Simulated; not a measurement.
# SrRu: what a guessed cell relaxes into, part 2 of 3

Aim: relax a trial structure of SrRu and see where it ends.

DFT PBE, scalar-relativistic, plane waves, PAW.

**3. Coarse relaxation**

input.yaml reads:

```yaml
crystal:
  lattice:
    - [0.0, 2.73649311, 2.73649311]
    - [2.73649311, 0.0, 2.73649311]
    - [2.73649311, 2.73649311, 0.0]
  atoms:
    - { symbol: Sr, position: [0.5, 0.5, 0.5] }
    - { symbol: Ru, position: [0.0, 0.0, 0.0] }
basis:
  ecutwfc: 420
kpoints:
  mp_grid: { grid: [6, 6, 6] }
hamiltonian:
  xc: pbe
scf:
  occupations: { method: gaussian, width: 0.1 }
  lower_state_search: "off"
output:
  forces: true
  stress: true
  eigenvalues: true
relax:
  adjacent_minimum: "off"
  f_tol: 0.04
  max_steps: 70
  cell: { stress_tol: 0.4 }
```

Command:

```console
> dft run input.yaml --threads 1 --pin off --max-ram 2560MiB --backend cpu --events-out ev --progress --plain --runs-dir out
```

Standard output:

```text
Warning: RAYON_NUM_THREADS=1 ignored (pool sized by the plan → 1); use --threads N
Engine: dft, aarch64-unknown-linux-gnu
Pseudopotentials: kind: paw
Pseudopotential: Sr, paw, valence charge 10, recommended cutoff 420 eV (normal), Sr.paw
Pseudopotential: Ru, paw, valence charge 16, recommended cutoff 420 eV (normal), Ru.paw
Functional definition: PBE
  parameter kappa = 0.804
  parameter beta = 0.06672455060314922
  exchange = pbe_x(kappa = kappa, mu = beta*pi^2/3)
  correlation = pbe_c(beta = beta)
Crystal: 2 atoms, lattice volume = 40.984 Å³
Basis set: ecut = 420 eV, 821 PW (Γ), exchange–correlation on 54×54×54 points (8 copies of the dense FFT grid, shifted against one another)
Bands: 17, of which v1, the nominal top of the filled ones, is band 13 counted from 1 (12 counted from 0)
Symmetry: 48 space group operations
Space group: Fm-3m (ITA 225), of the structure as read, at distance tolerance 3.4e-5 Å
k-points: 16 of 216
Non-local potential: Sr, projectors of the file, l = 0: 3, l = 1: 2, l = 2: 2
Non-local potential: Ru, projectors of the file, l = 0: 3, l = 1: 2, l = 2: 2, l = 3: 1
PAW form: soft (Blöchl's): semilocal exchange-correlation on the pseudo side does not see the compensation charge
PAW one-centre angular grid: Sr, 110 points (default); XC on 64 Gauss nodes
PAW one-centre angular grid: Ru, 590 points (default); XC on 64 Gauss nodes
Initial density: superposition of atomic densities (neutral atoms: chi_scale 0, normalization atom), corrected by the library's trained network
Initial wavefunctions: pseudopotential atomic-orbital guess
Functional: x = pbe(κ = 0.804, μ = 0.2195149727645171), c = pbe(β = 0.06672455060314922)
SCF iter   1: F=—  HF=-9419.535339 eV  |F-HF|=—  |Δ(HF+E_count)|=         —  Δρ=7.17e-3  dr2=8.17e-3  ethr=1.77e-3  ⟨swp⟩=6.1  Hψ=1709  notcnv=0
preconditioner: auto → Kerker (q_TF=auto, 2.529 Å⁻¹)  [metal: Δε(μ)=0.089 eV  Ē_g=9.956 eV  σ=0.100 eV  W_gap=0.44  n_scr=14 (ndim 8)  ℏωp=23.2 eV  f_vac=0.000  D(μ)=4.12/eV (n_scr^D=58)]
SCF iter   2: F=—  HF=-9419.537463 eV  |F-HF|=—  |Δ(HF+E_count)|=   2.12e-3  Δρ=3.94e-3  dr2=3.63e-3  ethr=3.14e-5  ⟨swp⟩=1.5  Hψ=427  notcnv=0
SCF iter   3: F=—  HF=-9419.537499 eV  |F-HF|=—  |Δ(HF+E_count)|=   3.58e-5  Δρ=7.62e-4  dr2=2.15e-4  ethr=1.40e-5  ⟨swp⟩=1.5  Hψ=315  notcnv=0
SCF iter   4: F=—  HF=-9419.537502 eV  |F-HF|=—  |Δ(HF+E_count)|=   2.50e-6  Δρ=2.95e-4  dr2=3.89e-5  ethr=8.27e-7  ⟨swp⟩=2.4  Hψ=454  notcnv=0
SCF iter   5: F=—  HF=-9419.537508 eV  |F-HF|=—  |Δ(HF+E_count)|=   6.62e-6  Δρ=9.98e-5  dr2=4.81e-6  ethr=1.50e-7  ⟨swp⟩=1.4  Hψ=331  notcnv=0
SCF iter   6: F=—  HF=-9419.537508 eV  |F-HF|=—  |Δ(HF+E_count)|=   1.13e-7  Δρ=1.80e-5  dr2=1.61e-7  ethr=1.85e-8  ⟨swp⟩=2.2  Hψ=336  notcnv=0
SCF iter   7: F=-9419.537508 eV  HF=-9419.537508 eV  |F-HF|=3.48e-9  |Δ(HF+E_count)|=   1.81e-9  Δρ=3.24e-6  dr2=5.21e-9  ethr=3.85e-10  ⟨swp⟩=5.9  Hψ=1183  notcnv=0
SCF 1 converged in 7 iterations: F = -9419.537508 eV  dr2 = 5.21e-9
relax step   1: F+E_penalty+E_count = -9419.53750826 eV  Δ(F+E_penalty+E_count) = +0.000e0 eV  max|allowed force component| = 1.049e-29 eV/Å  Δτ_max = 0.0000 Å  P = +16.113 GPa  Ω = 40.984 Å³  (7 SCF iters, dr2 threshold 1.00e-7 eV, accepted)
Crystal: 2 atoms, lattice volume = 47.275 Å³
Basis set: ecut = 420 eV, 941 PW (Γ), exchange–correlation on 54×54×54 points (8 copies of the dense FFT grid, shifted against one another)
Initial density: handed on by an earlier stage of this run
Initial wavefunctions: those handed on with the density
iter 1 solved again at ethr=3.00e-4 eV; its pass at ethr=3.10e-3 eV (dr2=7.80e-2 eV) is discarded
SCF iter   1: F=—  HF=-9419.959404 eV  |F-HF|=—  |Δ(HF+E_count)|=         —  Δρ=1.39e-2  dr2=8.13e-2  ethr=3.00e-4  ⟨swp⟩=1.9  Hψ=1725  notcnv=0
preconditioner: auto → Kerker (q_TF=auto, 2.470 Å⁻¹)  [metal: Δε(μ)=0.032 eV  Ē_g=9.540 eV  σ=0.100 eV  W_gap=0.17  n_scr=14 (ndim 8)  ℏωp=21.6 eV  f_vac=0.000  D(μ)=5.06/eV (n_scr^D=64)]
SCF iter   2: F=—  HF=-9419.949088 eV  |F-HF|=—  |Δ(HF+E_count)|=   1.03e-2  Δρ=6.87e-3  dr2=1.76e-2  ethr=3.00e-4  ⟨swp⟩=1.0  Hψ=272  notcnv=0
SCF iter   3: F=—  HF=-9419.946403 eV  |F-HF|=—  |Δ(HF+E_count)|=   2.69e-3  Δρ=6.73e-4  dr2=1.61e-4  ethr=6.78e-5  ⟨swp⟩=2.4  Hψ=347  notcnv=0
SCF iter   4: F=—  HF=-9419.946458 eV  |F-HF|=—  |Δ(HF+E_count)|=   5.55e-5  Δρ=1.94e-4  dr2=2.31e-5  ethr=6.18e-7  ⟨swp⟩=2.3  Hψ=433  notcnv=0
SCF iter   5: F=—  HF=-9419.946459 eV  |F-HF|=—  |Δ(HF+E_count)|=   9.00e-7  Δρ=3.04e-5  dr2=3.62e-7  ethr=8.87e-8  ⟨swp⟩=2.6  Hψ=402  notcnv=0
SCF iter   6: F=-9419.946459 eV  HF=-9419.946459 eV  |F-HF|=2.33e-8  |Δ(HF+E_count)|=   4.87e-8  Δρ=9.68e-6  dr2=4.70e-8  ethr=7.69e-10  ⟨swp⟩=6.1  Hψ=1273  notcnv=0
SCF 2 converged in 6 iterations: F = -9419.946459 eV  dr2 = 4.70e-8
relax step   2: F+E_penalty+E_count = -9419.94645906 eV  Δ(F+E_penalty+E_count) = -4.090e-1 eV  max|allowed force component| = 2.892e-30 eV/Å  Δτ_max = 0.0000 Å  P = +5.743 GPa  Ω = 47.275 Å³  energy of the carried Pulay correction = -8.547e-4 eV  (6 SCF iters, dr2 threshold 2.00e-7 eV, accepted)
Crystal: 2 atoms, lattice volume = 51.654 Å³
Basis set: ecut = 420 eV, 965 PW (Γ), exchange–correlation on 54×54×54 points (8 copies of the dense FFT grid, shifted against one another)
iter 1 solved again at ethr=2.37e-4 eV; its pass at ethr=3.10e-3 eV (dr2=6.17e-2 eV) is discarded
SCF iter   1: F=—  HF=-9420.046693 eV  |F-HF|=—  |Δ(HF+E_count)|=         —  Δρ=8.76e-3  dr2=6.32e-2  ethr=2.37e-4  ⟨swp⟩=1.0  Hψ=1645  notcnv=0
preconditioner: auto → Kerker (q_TF=auto, 2.433 Å⁻¹)  [metal: Δε(μ)=0.079 eV  Ē_g=9.297 eV  σ=0.100 eV  W_gap=0.41  n_scr=14 (ndim 8)  ℏωp=20.7 eV  f_vac=0.000  D(μ)=5.29/eV (n_scr^D=64)]
SCF iter   2: F=—  HF=-9420.039679 eV  |F-HF|=—  |Δ(HF+E_count)|=   7.01e-3  Δρ=4.12e-3  dr2=1.37e-2  ethr=2.37e-4  ⟨swp⟩=1.0  Hψ=272  notcnv=0
SCF iter   3: F=—  HF=-9420.037861 eV  |F-HF|=—  |Δ(HF+E_count)|=   1.82e-3  Δρ=6.23e-4  dr2=2.11e-4  ethr=5.27e-5  ⟨swp⟩=1.9  Hψ=302  notcnv=0
SCF iter   4: F=—  HF=-9420.037858 eV  |F-HF|=—  |Δ(HF+E_count)|=   2.31e-6  Δρ=1.35e-4  dr2=9.76e-6  ethr=8.11e-7  ⟨swp⟩=2.2  Hψ=461  notcnv=0
SCF iter   5: F=—  HF=-9420.037868 eV  |F-HF|=—  |Δ(HF+E_count)|=   9.42e-6  Δρ=3.73e-5  dr2=9.84e-7  ethr=3.75e-8  ⟨swp⟩=2.5  Hψ=457  notcnv=0
SCF iter   6: F=-9420.037868 eV  HF=-9420.037868 eV  |F-HF|=1.18e-7  |Δ(HF+E_count)|=   1.59e-8  Δρ=1.55e-5  dr2=1.73e-7  ethr=7.69e-10  ⟨swp⟩=6.2  Hψ=1248  notcnv=0
SCF 3 converged in 6 iterations: F = -9420.037868 eV  dr2 = 1.73e-7
relax step   3: F+E_penalty+E_count = -9420.03786766 eV  Δ(F+E_penalty+E_count) = -9.141e-2 eV  max|allowed force component| = 2.761e-30 eV/Å  Δτ_max = 0.0000 Å  P = +1.262 GPa  Ω = 51.654 Å³  energy of the carried Pulay correction = -1.382e-3 eV  (6 SCF iters, dr2 threshold 2.00e-7 eV, accepted)
Crystal: 2 atoms, lattice volume = 53.037 Å³
Basis set: ecut = 420 eV, 1037 PW (Γ), exchange–correlation on 54×54×54 points (8 copies of the dense FFT grid, shifted against one another)
iter 1 solved again at ethr=2.14e-5 eV; its pass at ethr=3.10e-3 eV (dr2=5.57e-3 eV) is discarded
SCF iter   1: F=—  HF=-9420.044552 eV  |F-HF|=—  |Δ(HF+E_count)|=         —  Δρ=2.67e-3  dr2=6.55e-3  ethr=2.14e-5  ⟨swp⟩=1.9  Hψ=1628  notcnv=0
preconditioner: auto → Kerker (q_TF=auto, 2.423 Å⁻¹)  [metal: Δε(μ)=0.085 eV  Ē_g=9.232 eV  σ=0.100 eV  W_gap=0.44  n_scr=14 (ndim 8)  ℏωp=20.4 eV  f_vac=0.000  D(μ)=5.59/eV (n_scr^D=64)]
SCF iter   2: F=—  HF=-9420.043897 eV  |F-HF|=—  |Δ(HF+E_count)|=   6.54e-4  Δρ=1.27e-3  dr2=1.51e-3  ethr=2.14e-5  ⟨swp⟩=1.0  Hψ=272  notcnv=0
SCF iter   3: F=—  HF=-9420.043706 eV  |F-HF|=—  |Δ(HF+E_count)|=   1.92e-4  Δρ=1.98e-4  dr2=2.67e-5  ethr=5.79e-6  ⟨swp⟩=1.8  Hψ=292  notcnv=0
SCF iter   4: F=—  HF=-9420.043697 eV  |F-HF|=—  |Δ(HF+E_count)|=   8.57e-6  Δρ=4.01e-5  dr2=1.04e-6  ethr=1.03e-7  ⟨swp⟩=2.3  Hψ=469  notcnv=0
iter 5 did not close the SCF: its close was put off for the readings that it lacked (scf_convergence_deferred on its scf_iter line)
SCF iter   5: F=-9420.043697 eV  HF=-9420.043697 eV  |F-HF|=2.46e-8  |Δ(HF+E_count)|=   2.82e-8  Δρ=9.59e-6  dr2=5.41e-8  ethr=3.99e-9  ⟨swp⟩=2.1  Hψ=388  notcnv=0
SCF iter   6: F=-9420.043697 eV  HF=-9420.043697 eV  |F-HF|=3.78e-9  |Δ(HF+E_count)|=   4.54e-9  Δρ=2.82e-6  dr2=6.32e-9  ethr=2.08e-10  ⟨swp⟩=2.5  Hψ=914  notcnv=0
SCF 4 converged in 6 iterations: F = -9420.043697 eV  dr2 = 6.32e-9
relax step   4: F+E_penalty+E_count = -9420.04369739 eV  Δ(F+E_penalty+E_count) = -5.830e-3 eV  max|allowed force component| = 2.892e-30 eV/Å  Δτ_max = 0.0000 Å  P = +0.144 GPa  Ω = 53.037 Å³  energy of the carried Pulay correction = -1.538e-3 eV  (6 SCF iters, dr2 threshold 2.00e-7 eV, accepted)
Basis set: ecut = 420 eV, 1037 PW (Γ), exchange–correlation on 60×60×60 points (8 copies of the dense FFT grid, shifted against one another)
Initial wavefunctions: pseudopotential atomic-orbital guess (no wavefunctions were taken with the density)
iter 1 solved again at ethr=8.02e-7 eV; its pass at ethr=3.10e-3 eV (dr2=2.08e-4 eV) is discarded
SCF iter   1: F=—  HF=-9420.048533 eV  |F-HF|=—  |Δ(HF+E_count)|=         —  Δρ=1.03e-3  dr2=5.67e-5  ethr=8.02e-7  ⟨swp⟩=3.6  Hψ=2387  notcnv=0
preconditioner: auto → Kerker (q_TF=auto, 2.423 Å⁻¹)  [metal: Δε(μ)=0.086 eV  Ē_g=9.230 eV  σ=0.100 eV  W_gap=0.44  n_scr=14 (ndim 8)  ℏωp=20.4 eV  f_vac=0.000  D(μ)=5.70/eV (n_scr^D=64)]
SCF iter   2: F=—  HF=-9420.050063 eV  |F-HF|=—  |Δ(HF+E_count)|=   1.53e-3  Δρ=5.13e-4  dr2=8.93e-6  ethr=2.18e-7  ⟨swp⟩=2.3  Hψ=425  notcnv=0
SCF iter   3: F=—  HF=-9420.050572 eV  |F-HF|=—  |Δ(HF+E_count)|=   5.09e-4  Δρ=1.10e-4  dr2=1.08e-6  ethr=3.43e-8  ⟨swp⟩=2.0  Hψ=352  notcnv=0
SCF iter   4: F=—  HF=-9420.050591 eV  |F-HF|=—  |Δ(HF+E_count)|=   1.94e-5  Δρ=8.59e-6  dr2=3.08e-8  ethr=4.15e-9  ⟨swp⟩=2.0  Hψ=345  notcnv=0
iter 5 did not close the SCF: its close was put off for the readings that it lacked (scf_convergence_deferred on its scf_iter line)
SCF iter   5: F=-9420.050591 eV  HF=-9420.050591 eV  |F-HF|=4.13e-10  |Δ(HF+E_count)|=   7.54e-8  Δρ=8.59e-7  dr2=4.74e-10  ethr=1.18e-10  ⟨swp⟩=2.0  Hψ=335  notcnv=0
SCF iter   6: F=-9420.050591 eV  HF=-9420.050591 eV  |F-HF|=1.64e-11  |Δ(HF+E_count)|=  5.38e-10  Δρ=2.11e-7  dr2=3.34e-11  ethr=1.82e-12  ⟨swp⟩=2.8  Hψ=1062  notcnv=0
SCF 5 converged in 6 iterations: F = -9420.050591 eV  dr2 = 3.34e-11
relax step   5: F+E_penalty+E_count = -9420.05059144 eV  Δ(F+E_penalty+E_count) = -6.894e-3 eV  max|allowed force component| = 4.189e-30 eV/Å  Δτ_max = 0.0000 Å  P = +0.467 GPa  Ω = 53.037 Å³  stress off target by 4.67e-1 GPa  SCF on the basis re-selected at this cell (its energy is not comparable with the rows above)  (6 SCF iters)
basis re-selected at this cell: Δ(F+E_penalty+E_count) = -6.894e-3 eV, ΔP = +0.323 GPa vs the last step (what re-selecting the basis moved, of the pressure what is left beyond the Pulay correction that the steps carried, after the strain that the cell walked since its last selection, with what the two solves' SCF thresholds leave and, on support functions, any second-order correction that the steps lacked; it is no measure of the basis error at this ecutwfc). The dense FFT grid was sized anew with the basis: this SCF ran on 30×30×30 points, the steps before it on 27×27×27, so part of this shift can come from that change (see relax.cell in the input reference). This SCF's stress stands 4.67e-1 GPa from its target on what of the cell is left free (relax.cell.stress_tol is 4.00e-1 GPa) and its largest allowed force component is 4.19e-30 eV/Å (relax.f_tol is 4.00e-2 eV/Å): not within both, so this SCF does not close the relaxation
Crystal: 2 atoms, lattice volume = 53.655 Å³
Basis set: ecut = 420 eV, 1067 PW (Γ), exchange–correlation on 60×60×60 points (8 copies of the dense FFT grid, shifted against one another)
iter 1 solved again at ethr=4.54e-6 eV; its pass at ethr=3.10e-3 eV (dr2=1.18e-3 eV) is discarded
SCF iter   1: F=—  HF=-9420.051711 eV  |F-HF|=—  |Δ(HF+E_count)|=         —  Δρ=1.22e-3  dr2=1.41e-3  ethr=4.54e-6  ⟨swp⟩=2.2  Hψ=1617  notcnv=0
preconditioner: auto → Kerker (q_TF=auto, 2.418 Å⁻¹)  [metal: Δε(μ)=0.083 eV  Ē_g=9.206 eV  σ=0.100 eV  W_gap=0.44  n_scr=14 (ndim 8)  ℏωp=20.3 eV  f_vac=0.000  D(μ)=5.78/eV (n_scr^D=64)]
SCF iter   2: F=—  HF=-9420.051574 eV  |F-HF|=—  |Δ(HF+E_count)|=   1.37e-4  Δρ=5.53e-4  dr2=3.02e-4  ethr=4.54e-6  ⟨swp⟩=1.0  Hψ=272  notcnv=0
SCF iter   3: F=—  HF=-9420.051534 eV  |F-HF|=—  |Δ(HF+E_count)|=   4.00e-5  Δρ=1.04e-4  dr2=9.78e-6  ethr=1.16e-6  ⟨swp⟩=1.4  Hψ=281  notcnv=0
SCF iter   4: F=—  HF=-9420.051530 eV  |F-HF|=—  |Δ(HF+E_count)|=   4.44e-6  Δρ=2.08e-5  dr2=2.10e-7  ethr=3.76e-8  ⟨swp⟩=1.6  Hψ=300  notcnv=0
iter 5 did not close the SCF: its close was put off for the readings that it lacked (scf_convergence_deferred on its scf_iter line)
SCF iter   5: F=-9420.051530 eV  HF=-9420.051530 eV  |F-HF|=1.54e-9  |Δ(HF+E_count)|=   1.15e-8  Δρ=2.96e-6  dr2=3.25e-9  ethr=8.09e-10  ⟨swp⟩=2.2  Hψ=441  notcnv=0
SCF iter   6: F=-9420.051530 eV  HF=-9420.051530 eV  |F-HF|=1.41e-9  |Δ(HF+E_count)|=   2.33e-9  Δρ=1.54e-6  dr2=1.97e-9  ethr=1.25e-11  ⟨swp⟩=1.9  Hψ=901  notcnv=0
SCF 6 converged in 6 iterations: F = -9420.051530 eV  dr2 = 1.97e-9
relax step   6: F+E_penalty+E_count = -9420.05152997 eV  Δ(F+E_penalty+E_count) = -9.385e-4 eV  max|allowed force component| = 1.893e-29 eV/Å  Δτ_max = 0.0000 Å  P = +0.061 GPa  Ω = 53.655 Å³  energy of the carried Pulay correction = -7.250e-5 eV  (6 SCF iters, dr2 threshold 2.00e-7 eV, accepted)
iter 1 solved again at ethr=3.45e-7 eV; its pass at ethr=3.10e-3 eV (dr2=8.96e-5 eV) is discarded
SCF iter   1: F=—  HF=-9420.051601 eV  |F-HF|=—  |Δ(HF+E_count)|=         —  Δρ=1.69e-5  dr2=2.47e-8  ethr=3.45e-7  ⟨swp⟩=3.8  Hψ=2423  notcnv=0
eigensolver tolerance schedule: the retry pair's looser diagonalisation over-reported the residual by 3620.37 of it (diagonalisation noise at 0.67 of the residual, at the tolerance the schedule requests for it); recorded, not acted on — ethr = c·dr2/N_el stays at c = 1.0e-1
preconditioner: auto → Kerker (q_TF=auto, 2.418 Å⁻¹)  [metal: Δε(μ)=0.080 eV  Ē_g=9.206 eV  σ=0.100 eV  W_gap=0.42  n_scr=14 (ndim 8)  ℏωp=20.3 eV  f_vac=0.000  D(μ)=5.83/eV (n_scr^D=64)]
SCF iter   2: F=—  HF=-9420.051593 eV  |F-HF|=—  |Δ(HF+E_count)|=   7.91e-6  Δρ=8.72e-6  dr2=6.67e-9  ethr=9.52e-11  ⟨swp⟩=3.2  Hψ=573  notcnv=0
iter 3 did not close the SCF: its close was put off for the readings that it lacked (scf_convergence_deferred on its scf_iter line)
SCF iter   3: F=-9420.051593 eV  HF=-9420.051593 eV  |F-HF|=2.44e-10  |Δ(HF+E_count)|=   1.65e-8  Δρ=9.45e-7  dr2=3.57e-10  ethr=2.57e-11  ⟨swp⟩=2.0  Hψ=482  notcnv=0
iter 4 did not close the SCF: its close was put off for the readings that it lacked (scf_convergence_deferred on its scf_iter line)
SCF iter   4: F=-9420.051593 eV  HF=-9420.051593 eV  |F-HF|=0.00e0  |Δ(HF+E_count)|=  2.73e-11  Δρ=2.61e-7  dr2=1.52e-11  ethr=1.37e-12  ⟨swp⟩=1.9  Hψ=334  notcnv=0
iter 5 did not close the SCF: its close was put off for the readings that it lacked (scf_convergence_deferred on its scf_iter line)
SCF iter   5: F=-9420.051593 eV  HF=-9420.051593 eV  |F-HF|=5.46e-12  |Δ(HF+E_count)|=  5.46e-12  Δρ=6.52e-8  dr2=4.41e-12  ethr=1.00e-12  ⟨swp⟩=1.0  Hψ=272  notcnv=0
iter 6 did not close the SCF: its close was put off for the readings that it lacked (scf_convergence_deferred on its scf_iter line)
SCF iter   6: F=-9420.051593 eV  HF=-9420.051593 eV  |F-HF|=1.82e-12  |Δ(HF+E_count)|=    0.00e0  Δρ=2.86e-8  dr2=7.06e-13  ethr=1.00e-12  ⟨swp⟩=1.0  Hψ=272  notcnv=0
SCF iter   7: F=-9420.051593 eV  HF=-9420.051593 eV  |F-HF|=0.00e0  |Δ(HF+E_count)|=  1.82e-12  Δρ=4.36e-9  dr2=1.18e-14  ethr=1.00e-12  ⟨swp⟩=1.1  Hψ=609  notcnv=0
SCF 7 converged in 7 iterations: F = -9420.051593 eV  dr2 = 1.18e-14
relax step   7: F+E_penalty+E_count = -9420.05159315 eV  Δ(F+E_penalty+E_count) = -6.318e-5 eV  max|allowed force component| = 4.312e-29 eV/Å  Δτ_max = 0.0000 Å  P = +0.056 GPa  Ω = 53.655 Å³  stress off target by 5.60e-2 GPa  SCF on the basis re-selected at this cell (its energy is not comparable with the rows above)  (7 SCF iters)
basis re-selected at this cell: Δ(F+E_penalty+E_count) = -6.318e-5 eV, ΔP = -0.005 GPa vs the last step (what re-selecting the basis moved, of the pressure what is left beyond the Pulay correction that the steps carried, after the strain that the cell walked since its last selection, with what the two solves' SCF thresholds leave and, on support functions, any second-order correction that the steps lacked; it is no measure of the basis error at this ecutwfc). This SCF's stress stands 5.60e-2 GPa from its target on what of the cell is left free (relax.cell.stress_tol is 4.00e-1 GPa) and its largest allowed force component is 4.31e-29 eV/Å (relax.f_tol is 4.00e-2 eV/Å): within both
SCF converged after 7 iterations
Free energy (F): -9420.051593 eV
Harris-Foulkes:  -9420.051593 eV  (|F-HF|=0.00e0)
Internal energy: -9420.022446 eV  (E = F + TS)
E sigma→0 (E₀):  -9420.037020 eV
Entropy (-TS):   -0.029147 eV (-14.574 meV/atom)
Fermi energy:    10.008729 eV
--- Per-component energies (eV) ---
  E_band       = -300.336501
  E_kinetic    = 766.409378
  E_local      = -2718.478068  (includes V_loc(G=0)·N_el)
  E_nonlocal   = 551.999361
  E_hartree    = 882.529476
  E_xc         = -361.924458
  E_vxc        = -398.514032  (∫ρ·V_xc dr)
  E_paw        = -6158.419966  (= ΣΔE_a)
  E_vpaw       = -266.811917  (= ΣTr[D̂ρ^β])
  E_aug_tail   = -0.000180  (compensation charges beyond the density's cutoff)
  E_ewald      = -2382.137989
  E_smearing   = -0.029147  (= −TS)
  E_closure    = 0.000000  (closes the sum)
  Σ components = -9420.051593   (vs F -9420.051593, Δ=0.00e0)
--- Forces (eV/Å), atoms counted from 1 ---
  atom   1  Sr     0.00000000    -0.00000000     0.00000000
  atom   2  Ru    -0.00000000     0.00000000    -0.00000000
  max |Σ_I F_I| component: 7.36e-29 eV/Å
--- Stress (GPa, compression-positive) ---
        0.056022      -0.000000      -0.000000
       -0.000000       0.056022      -0.000000
       -0.000000      -0.000000       0.056022
  P = ⅓ Tr σ = 0.0560 GPa (0.560 kbar)
--- Band table (eV; the first three rows and the last of 16) ---
  k-point 0: bands = ["-60.8899", "-30.9822", "-30.9822", "-30.9822", "-23.9593", "-5.9733", "-5.9733", "-5.9733", "6.3841", "8.8351", "8.8351", "8.9056", "8.9056", "8.9056", "16.0530", "16.0530", "16.0530"]
  k-point 1: bands = ["-60.8898", "-30.9844", "-30.9824", "-30.9824", "-23.9524", "-6.0530", "-5.9930", "-5.9930", "6.8883", "8.9061", "9.0399", "9.0399", "9.0973", "9.0973", "14.7914", "15.5528", "15.5528"]
  k-point 2: bands = ["-60.8897", "-30.9888", "-30.9827", "-30.9827", "-23.9387", "-6.2061", "-6.0320", "-6.0320", "8.1700", "9.0195", "9.4376", "9.4376", "9.6496", "9.6496", "12.7717", "13.9875", "13.9875"]
  k-point 15: bands = ["-60.8896", "-30.9872", "-30.9855", "-30.9852", "-23.9331", "-6.1806", "-6.1059", "-6.0998", "8.4723", "9.0831", "9.4895", "9.5511", "10.0911", "10.1585", "12.3762", "13.6731", "13.8050"]
--- Relaxed structure (5 steps of the walk, 5 accepted, 2 SCFs on fresh bases) ---
  F+E_penalty+E_count = -9420.05159315 eV   max|allowed force component| = 4.312e-29 eV/Å   (the final SCF, on the basis selected at the relaxed cell)
  cell:  # Å, volume = 53.6549 Å³
    - [1.498357824397493e-33, 2.9935948206334833, 2.9935948206334833]
    - [2.9935948206334833, 1.1082434311806577e-33, 2.9935948206334833]
    - [2.9935948206334833, 2.9935948206334833, 2.8820698061065683e-34]
  atoms:
    - { symbol: Sr, position: [0.49999999999999994, 0.49999999999999994, 0.49999999999999994] }
    - { symbol: Ru, position: [1.7594872953905562e-35, -1.3196154715429927e-35, -1.9061112366731228e-35] }
```

It took 7.1 s on 1 thread of Arm Neoverse V1, shared host; peak memory 0.3 GiB.

Step by step:

| step | energy from step 1 (eV/cell) | largest force component (eV/Å) | pressure (GPa) | volume (Å³) |
| --- | --- | --- | --- | --- |
| 1 | 0.0000 | 0.0000 | 16.11 | 40.98 |
| 2 | -0.4090 | 0.0000 | 5.74 | 47.27 |
| 3 | -0.5004 | 0.0000 | 1.26 | 51.65 |
| 4 | -0.5062 | 0.0000 | 0.14 | 53.04 |
| 5 | -0.5131 | 0.0000 | 0.47 | 53.04 |
| 6 | -0.5140 | 0.0000 | 0.06 | 53.65 |
| 7 | -0.5141 | 0.0000 | 0.06 | 53.65 |

Step 1 is the start. Steps 5, 7 each repeat the geometry before them on a plane-wave basis chosen anew, so the energy can jump there without any move.

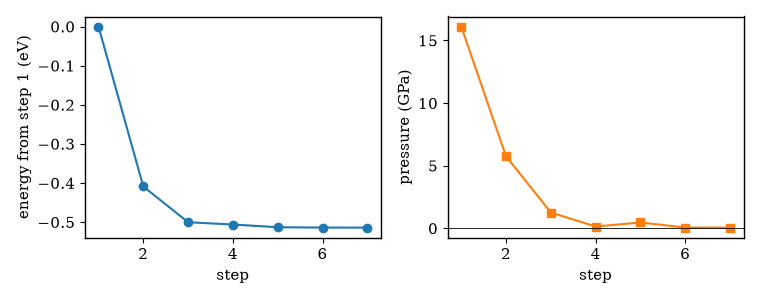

Energy and pressure along the relaxation.

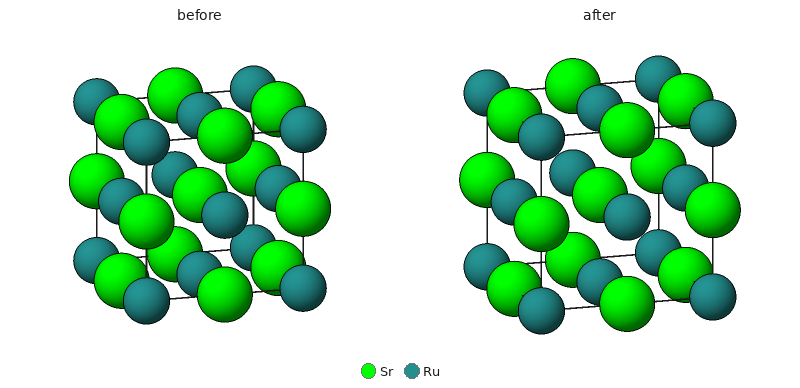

The structure before (left) and after (right) the relaxation, drawn at the same scale.

Lengths and angles in the start's conventional setting:

|  | before | after | change |
| --- | --- | --- | --- |
| a (Å) | 5.473 | 5.987 | +9.4 % |
| b (Å) | 5.473 | 5.987 | +9.4 % |
| c (Å) | 5.473 | 5.987 | +9.4 % |
| volume (Å³/atom) | 20.49 | 26.83 | +30.9 % |
| shortest distance (Å) | 2.736 | 2.994 | +9.4 % |
| space group (0.01 Å) | Fm-3m | Fm-3m | same |

The run keeps the 48 symmetry operations of the start, so it could not have lowered the symmetry.

(Part 2 of 3 ends here.)
